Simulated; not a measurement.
LiBH₄

```
CELL_PARAMETERS angstrom
2.95292 0.00000 2.95292
-2.95292 0.00000 2.95292
0.00000 -5.45109 0.00000
ATOMIC_POSITIONS crystal
Li 0.00000 0.00000 0.00000
Li 0.50000 0.50000 0.50000
B 0.00000 0.00000 0.50000
B 0.50000 0.50000 0.00000
H 0.76065 0.00000 0.62770
H 0.26065 0.50000 0.12770
H 0.00000 0.23935 0.37230
H 0.50000 0.73935 0.87230
H 0.50000 0.26065 0.87230
H 0.00000 0.76065 0.37230
H 0.23935 0.00000 0.62770
H 0.73935 0.50000 0.12770
```

Space group I-4m2; a structure from a database of computed crystals, not necessarily the ambient phase.

Computed with an electronic-structure code, DFT PBE+D3(BJ), scalar-relativistic, plane waves, PAW.

In a PAW calculation such maps are meaningful between the atoms, not at the nuclei.

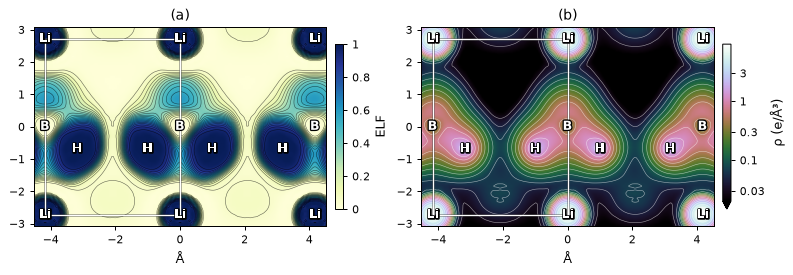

Figure 1. (a) electron localisation function; (b) valence charge density (pseudo) on the (100) plane of the conventional cell.

**What do the fields say about this system?**

Atoms in the plane: Li, B and H. B–H (1.22 Å): ρ at the midpoint is about 1.1 e/Å³; the ELF climbs to about 1 towards the hydrogen, as it does in any bond to H (a covalent bond by its length). Li–H (2.26 Å): ρ is about 0.07 e/Å³ halfway; the ELF climbs to about 1 towards the hydrogen. Between the atoms the lowest density in this plane is 0.007 e/Å³. The features right at Li lie inside the PAW spheres, where the map follows smoothed inner orbitals and isn't to be read closely.

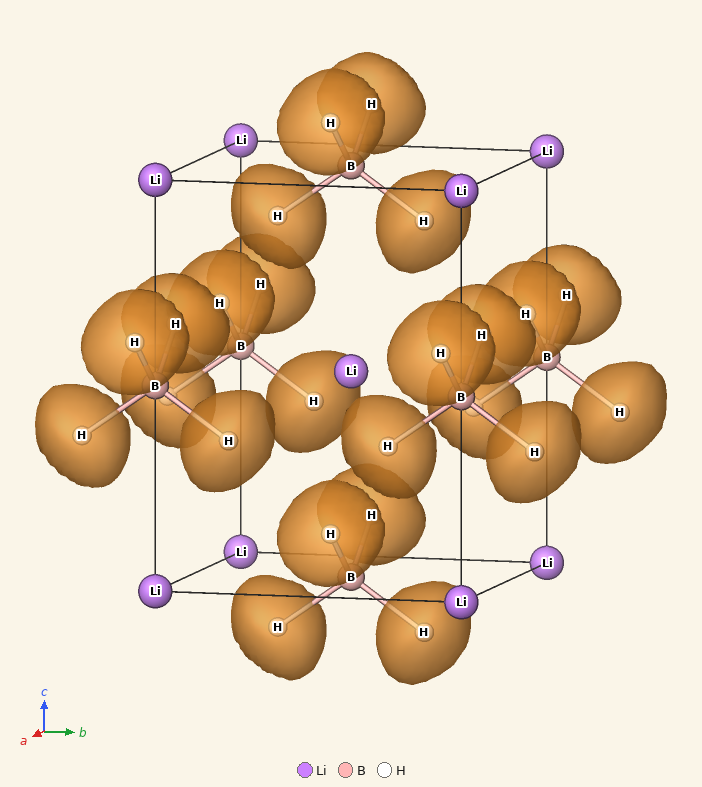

Figure 2. Isosurface of the ELF at 0.9 (orange), seen slightly off an axis. Only the valence region is drawn (cores and ρ < 0.01 e/Å³ removed). Sticks mark near contacts.

**Where are the electrons localised?**

The surface consists of eight regions around hydrogen nuclei, counted in one cell of 12 atoms. Any copies at cell faces, edges or corners count once.

**Does the calculation make it a metal, or give it a gap?**

It is gapped, with a Kohn–Sham gap of 6.1 eV on the k-point mesh, an upper bound to the gap of this method.

Time and hardware: the PBE+D3(BJ) relaxation behind this (6 atoms in its input) took 19 s on one thread of Arm Neoverse V1, with a peak memory of 0.36 GiB. The command was `dft run input.yaml --threads 1 --pin off --max-ram 2048MiB --backend cpu --events-out ev --progress --plain --runs-dir out`. The host was shared, so the time is rough. The program was a development build.
